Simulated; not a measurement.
**TiOs: geometry relaxation (part 1 of 2)**

TiOs (2 atoms in the cell), computed with DFT, PBE, plane waves, PAW, spin-polarised.

The structure derives from an entry of the Crystallography Open Database. Figures and captions count atoms from 1; the log counts them from 0 in places.

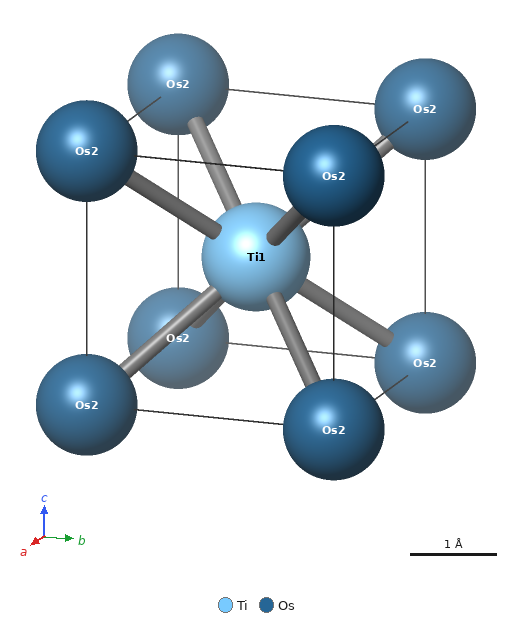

The structure as given in the input (ball-and-stick view of the cell of the calculation, seen slightly off an axis; atoms are numbered from 1 in the order of the input). An atom can appear more than once, as a periodic image.

Input file:
```yaml
crystal:
  lattice:
    - [3.08, 0.0, 0.0]
    - [0.0, 3.08, 0.0]
    - [0.0, 0.0, 3.08]
  atoms:
    - { symbol: Ti, position: [0.5, 0.5, 0.5], spin: -0.5 }
    - { symbol: Os, position: [0.0, 0.0, 0.0], spin: 1.0 }
kpoints:
  mp_grid: { grid: [13, 13, 13] }
scf:
  occupations: { method: fermi_dirac, width: 0.05 }
hamiltonian:
  xc: pbe
  pseudopotentials: { kind: paw }
output:
  forces: true
  stress: true
relax:
  f_tol: 0.005
  max_steps: 50
  cell: {}
accuracy: high
magnetization:
  spin_polarized: true
```

Launch command:
```bash
dft run input.yaml --threads 1 --pin off --max-ram 2048MiB --backend cpu --events-out ev --progress --plain --runs-dir out
```

Output:
```
Engine: dft, aarch64-unknown-linux-gnu
Pseudopotentials: kind: paw
Pseudopotential: Ti, paw, valence charge 12, recommended cutoff 420 eV (normal), Ti.paw
Pseudopotential: Os, paw, valence charge 16, recommended cutoff 420 eV (normal), Os.paw
Functional definition: PBE
  parameter kappa = 0.804
  parameter beta = 0.06672455060314922
  exchange = pbe_x(kappa = kappa, mu = beta*pi^2/3)
  correlation = pbe_c(beta = beta)
Crystal: 2 atoms, lattice volume = 29.218 Å³
Basis set: ecut = 420 eV, 587 PW (Γ), exchange–correlation on 50×50×50 points (8 copies of the dense FFT grid, shifted against one another)
Bands: 19, of which v1, the nominal top of the filled ones, is band 14 counted from 1 (13 counted from 0)
Symmetry: 48 space group operations
Space group: Pm-3m (ITA 221), of the structure as read, at distance tolerance 3.1e-5 Å
Magnetic group: BNS 221.92 (UNI 1594), of the structure as read, at distance tolerance 3.1e-5 Å
k-points: 84 of 2197
Non-local potential: Ti, projectors of the file, l = 0: 3, l = 1: 2, l = 2: 3, l = 3: 1
Non-local potential: Os, projectors of the file, l = 0: 3, l = 1: 2, l = 2: 2, l = 3: 1
PAW form: soft (Blöchl's): semilocal exchange-correlation on the pseudo side does not see the compensation charge
PAW one-centre angular grid: Ti, 590 points (default); XC on 64 Gauss nodes
PAW one-centre angular grid: Os, 590 points (default); XC on 64 Gauss nodes
Initial density: superposition of atomic densities (chi_scale 0.1, normalization cell)
Starting moments: Σ|m| = 1.5 μB on 2 of 2 sites
Initial wavefunctions: pseudopotential atomic-orbital guess
Functional: x = pbe(κ = 0.804, μ = 0.2195149727645171), c = pbe(β = 0.06672455060314922)
SCF iter   1: F=—  HF=-13885.858061 eV  |F-HF|=—  |Δ(HF+E_count)|=         —  Δρ=4.26e-2 (↑4.26e-2 ↓4.13e-2)  dr2=1.34e0  dr2_m=8.40e-2  M=0.044 μB ∫|m|=0.761 μB  β_m=0.30  ethr=3.10e-3  ⟨swp⟩=4.2  Hψ=12488  notcnv=0
Mixer restart at iter 1: flushing history
preconditioner: auto → none  [metal: Δε(μ)=0.066 eV  Ē_g=6.119 eV  σ=0.050 eV  W_gap=0.31  n_scr=6 (ndim 8)  ℏωp=23.8 eV  f_vac=0.000  D(μ)=0.49/eV (n_scr^D=0)  sad-step TF]
SCF iter   2: F=—  HF=-13885.475561 eV  |F-HF|=—  |Δ(HF+E_count)|=   3.83e-1  Δρ=3.00e-2 (↑3.00e-2 ↓2.96e-2)  dr2=6.23e-1  dr2_m=5.26e-2  M=0.031 μB ∫|m|=0.694 μB  β_m=0.62  ethr=3.10e-3  ⟨swp⟩=2.0  Hψ=5276  notcnv=0  defer=86
SCF iter   3: F=—  HF=-13885.549498 eV  |F-HF|=—  |Δ(HF+E_count)|=   7.39e-2  Δρ=1.08e-2 (↑1.08e-2 ↓3.20e-3)  dr2=3.78e-2  dr2_m=9.61e-3  M=-0.008 μB ∫|m|=0.437 μB  β_m=0.65  ethr=2.23e-3  ⟨swp⟩=2.4  Hψ=5545  notcnv=0  defer=86
SCF iter   4: F=—  HF=-13885.621730 eV  |F-HF|=—  |Δ(HF+E_count)|=         —  Δρ=1.51e-2 (↑7.69e-3 ↓1.51e-2)  dr2=2.87e-2  dr2_m=3.40e-2  M=-0.006 μB ∫|m|=0.132 μB  β_m=0.65  ethr=1.35e-4  ⟨swp⟩=2.3  Hψ=6405  notcnv=0  defer=77
Mixer restart at iter 4: flushing history
SCF iter   5: F=—  HF=-13885.618144 eV  |F-HF|=—  |Δ(HF+E_count)|=   3.59e-3  Δρ=1.07e-2 (↑1.07e-2 ↓1.50e-3)  dr2=5.51e-2  dr2_m=7.62e-3  M=-0.004 μB ∫|m|=0.075 μB  β_m=0.58  ethr=1.02e-4  ⟨swp⟩=2.5  Hψ=6590  notcnv=0  defer=57
SCF iter   6: F=—  HF=-13885.616858 eV  |F-HF|=—  |Δ(HF+E_count)|=   1.29e-3  Δρ=6.14e-3 (↑2.13e-3 ↓6.14e-3)  dr2=8.40e-3  dr2_m=4.40e-3  M=-0.003 μB ∫|m|=0.057 μB  β_m=0.60  ethr=1.02e-4  ⟨swp⟩=2.4  Hψ=6080  notcnv=0  defer=53
SCF iter   7: F=—  HF=-13885.615953 eV  |F-HF|=—  |Δ(HF+E_count)|=   9.06e-4  Δρ=2.47e-3 (↑9.06e-4 ↓2.47e-3)  dr2=1.29e-3  dr2_m=7.33e-4  M=-0.002 μB ∫|m|=0.025 μB  β_m=0.69  ethr=3.00e-5  ⟨swp⟩=1.8  Hψ=4307  notcnv=0  defer=51
SCF iter   8: F=—  HF=-13885.615833 eV  |F-HF|=—  |Δ(HF+E_count)|=   1.19e-4  Δρ=5.70e-4 (↑1.95e-4 ↓5.70e-4)  dr2=8.19e-5  dr2_m=3.74e-5  M=-0.001 μB ∫|m|=0.007 μB  β_m=0.65  ethr=4.60e-6  ⟨swp⟩=2.1  Hψ=4390  notcnv=0  defer=50
SCF iter   9: F=—  HF=-13885.615828 eV  |F-HF|=—  |Δ(HF+E_count)|=   4.84e-6  Δρ=6.54e-5 (↑4.60e-5 ↓6.54e-5)  dr2=3.97e-7  dr2_m=7.95e-7  M=-0.000 μB ∫|m|=0.001 μB  β_m=0.75  ethr=2.93e-7  ⟨swp⟩=2.1  Hψ=4725  notcnv=0  defer=50
SCF iter  10: F=—  HF=-13885.615829 eV  |F-HF|=—  |Δ(HF+E_count)|=   7.24e-7  Δρ=7.64e-6 (↑7.64e-6 ↓5.10e-6)  dr2=2.76e-9  dr2_m=1.02e-8  M=-0.000 μB ∫|m|=0.000 μB  β_m=0.87  ethr=1.42e-9  ⟨swp⟩=2.4  Hψ=5397  notcnv=0  defer=50
SCF iter  11: F=—  HF=-13885.615829 eV  |F-HF|=—  |Δ(HF+E_count)|=   3.90e-8  Δρ=6.95e-7 (↑6.95e-7 ↓6.68e-7)  dr2=2.77e-11  dr2_m=1.17e-10  M=-0.000 μB ∫|m|=0.000 μB  β_m=0.94  ethr=9.86e-12  ⟨swp⟩=2.5  Hψ=5625  notcnv=0  defer=50
SCF iter  12: F=-13885.615829 eV  HF=-13885.615829 eV  |F-HF|=7.28e-12  |Δ(HF+E_count)|=  3.06e-10  Δρ=1.23e-7 (↑9.46e-8 ↓1.23e-7)  dr2=1.27e-11  dr2_m=7.79e-13  M=-0.000 μB ∫|m|=0.000 μB  ethr=1.00e-12  ⟨swp⟩=1.0  Hψ=8127  notcnv=0
WARN: the starting moments were not kept: the SCF closed with an absolute magnetisation of 8.4e-7 μB, where they sum to 1.5 μB in size (2 sites). That is at most 0.1 of that sum. Measured as dr2_m measures the in/out step, that magnetisation stands 9.7e-14 eV from none, at or under the dr2_threshold of 1.0e-7 eV: it is no larger than a step whose dr2_m would equal this threshold. The system may hold no moment; this SCF shows only that its start led to no more than that. To try another start: raise the starting moments (crystal.atoms[].spin, magnetization.per_species, magnetization.initial_magnetization, or on a non-collinear deck that types none of these the spinor_matrix: blocks that start its atoms; where the total moment is fixed, keep their sum and leave initial_magnetization as it is; typed ones take the place of any that the run laid by itself, positive ones on a crystal's lanthanoids without a Hubbard term where scf.initial_density.shell_occupations: [] is typed) or, if the notice of its spin-set hold's release reads "site moments contracting" or "site moments show no strong build", lengthen the hold (scf.mixing.spin_hold: { on: { confirm: 4 } }). Each may lead to a state that holds a moment. A second SCF, from the converged charge density, with the starting moments and any scf.initial_density.shell_occupations laid on it anew, would have followed, and was not run: the deck does not ask for one (magnetization.retry_lost_moments is false, the default). To let it run, set magnetization.retry_lost_moments: true and run the deck again, where that key's refused combinations let it; where memory then withholds it, that run's warning says so.
SCF 1 converged in 12 iterations: F = -13885.615829 eV  dr2 = 1.27e-11
  greatest PAW one-centre occupation: 1.000 electrons in one spin orbital (limit 2), on the Os atom at site 1 (counted from 0), in its partial waves of l = 0
relax step   1: F+E_penalty+E_count = -13885.61582915 eV  Δ(F+E_penalty+E_count) = +0.000e0 eV  max|allowed force component| = 1.519e-29 eV/Å  Δτ_max = 0.0000 Å  P = +3.521 GPa  Ω = 29.218 Å³  (12 SCF iters, dr2 threshold 1.00e-7 eV, accepted)
Crystal: 2 atoms, lattice volume = 30.119 Å³
Basis set: ecut = 420 eV, 619 PW (Γ), exchange–correlation on 50×50×50 points (8 copies of the dense FFT grid, shifted against one another)
Initial density: handed on by an earlier stage of this run
Starting moments: Σ|m| = 1.5 μB on 2 of 2 sites; this step starts from the density that it was given
Initial wavefunctions: those handed on with the density
iter 1 solved again at ethr=2.77e-6 eV; its pass at ethr=3.10e-3 eV (dr2=7.74e-4 eV) is discarded
SCF iter   1: F=—  HF=-13885.609935 eV  |F-HF|=—  |Δ(HF+E_count)|=         —  Δρ=1.19e-3 (↑1.19e-3 ↓9.67e-4)  dr2=8.01e-4  dr2_m=8.99e-5  M=-0.000 μB ∫|m|=0.018 μB  β_m=0.30  ethr=2.77e-6  ⟨swp⟩=1.0  Hψ=16633  notcnv=0
preconditioner: auto → none  [metal: Δε(μ)=0.133 eV  Ē_g=5.146 eV  σ=0.050 eV  W_gap=0.46  n_scr=6 (ndim 8)  ℏωp=23.4 eV  f_vac=0.000  D(μ)=0.34/eV (n_scr^D=0)]
SCF iter   2: F=—  HF=-13885.611249 eV  |F-HF|=—  |Δ(HF+E_count)|=   1.31e-3  Δρ=7.61e-4 (↑7.61e-4 ↓6.20e-4)  dr2=1.51e-4  dr2_m=6.30e-5  M=-0.000 μB ∫|m|=0.014 μB  β_m=0.43  ethr=2.77e-6  ⟨swp⟩=2.1  Hψ=4014  notcnv=0
SCF iter   3: F=—  HF=-13885.613211 eV  |F-HF|=—  |Δ(HF+E_count)|=   1.96e-3  Δρ=3.97e-4 (↑3.97e-4 ↓3.41e-4)  dr2=1.30e-5  dr2_m=2.93e-5  M=-0.000 μB ∫|m|=0.008 μB  β_m=0.70  ethr=5.41e-7  ⟨swp⟩=2.1  Hψ=4218  notcnv=0
SCF iter   4: F=—  HF=-13885.613817 eV  |F-HF|=—  |Δ(HF+E_count)|=         —  Δρ=1.77e-4 (↑1.77e-4 ↓6.76e-5)  dr2=9.25e-6  dr2_m=3.53e-6  M=0.000 μB ∫|m|=0.002 μB  β_m=0.70  ethr=4.63e-8  ⟨swp⟩=2.0  Hψ=5468  notcnv=0
Mixer restart at iter 4: flushing history
SCF iter   5: F=—  HF=-13885.613825 eV  |F-HF|=—  |Δ(HF+E_count)|=   7.66e-6  Δρ=1.48e-4 (↑4.84e-5 ↓1.48e-4)  dr2=1.62e-5  dr2_m=8.66e-7  M=0.000 μB ∫|m|=0.001 μB  β_m=0.70  ethr=3.30e-8  ⟨swp⟩=2.0  Hψ=5397  notcnv=0
SCF iter   6: F=—  HF=-13885.613823 eV  |F-HF|=—  |Δ(HF+E_count)|=   1.63e-6  Δρ=6.92e-5 (↑6.92e-5 ↓1.76e-5)  dr2=1.80e-6  dr2_m=4.59e-7  M=0.000 μB ∫|m|=0.001 μB  β_m=0.72  ethr=3.30e-8  ⟨swp⟩=2.0  Hψ=4798  notcnv=0
SCF iter   7: F=—  HF=-13885.613823 eV  |F-HF|=—  |Δ(HF+E_count)|=   2.49e-7  Δρ=1.98e-5 (↑1.98e-5 ↓1.47e-5)  dr2=1.51e-7  dr2_m=4.72e-8  M=0.000 μB ∫|m|=0.000 μB  β_m=0.61  ethr=6.41e-9  ⟨swp⟩=2.4  Hψ=4760  notcnv=0
iter 8 did not close the SCF: its close was put off for a magnetic moment that had not settled (scf_convergence_deferred on its scf_iter line)
SCF iter   8: F=-13885.613823 eV  HF=-13885.613823 eV  |F-HF|=6.17e-9  |Δ(HF+E_count)|=   1.99e-8  Δρ=3.50e-6 (↑1.54e-6 ↓3.50e-6)  dr2=8.54e-9  dr2_m=9.14e-10  M=0.000 μB ∫|m|=0.000 μB  β_m=0.79  ethr=5.39e-10  ⟨swp⟩=1.9  Hψ=10023  notcnv=0
SCF iter   9: F=-13885.613823 eV  HF=-13885.613823 eV  |F-HF|=3.64e-11  |Δ(HF+E_count)|=   1.29e-9  Δρ=5.10e-7 (↑3.05e-7 ↓5.10e-7)  dr2=1.08e-10  dr2_m=3.44e-11  M=0.000 μB ∫|m|=0.000 μB  ethr=3.05e-11  ⟨swp⟩=1.0  Hψ=7881  notcnv=0
the starting moments were not kept: the SCF closed with an absolute magnetisation of 1.6e-5 μB, where they sum to 1.5 μB in size (2 sites). That is at most 0.1 of that sum. Measured as dr2_m measures the in/out step, that magnetisation stands 4.1e-11 eV from none, at or under the dr2_threshold of 2.0e-7 eV: it is no larger than a step whose dr2_m would equal this threshold.
SCF 2 converged in 9 iterations: F = -13885.613823 eV  dr2 = 1.08e-10
relax step   2: F+E_penalty+E_count = -13885.61382311 eV  Δ(F+E_penalty+E_count) = +2.006e-3 eV  max|allowed force component| = 2.130e-29 eV/Å  Δτ_max = 0.0000 Å  P = -3.926 GPa  Ω = 30.119 Å³  energy of the carried Pulay correction = -3.041e-4 eV  (9 SCF iters, dr2 threshold 2.00e-7 eV, rejected (line search))
Crystal: 2 atoms, lattice volume = 29.637 Å³
iter 1 solved again at ethr=1.64e-6 eV; its pass at ethr=3.10e-3 eV (dr2=4.60e-4 eV) is discarded
```

The run behind this (2 atoms in its input) needed 32 s of wall time on one thread of Arm Neoverse V2, with a peak memory of 0.38 GiB. The host was shared, so the time is rough. The program was a development build.
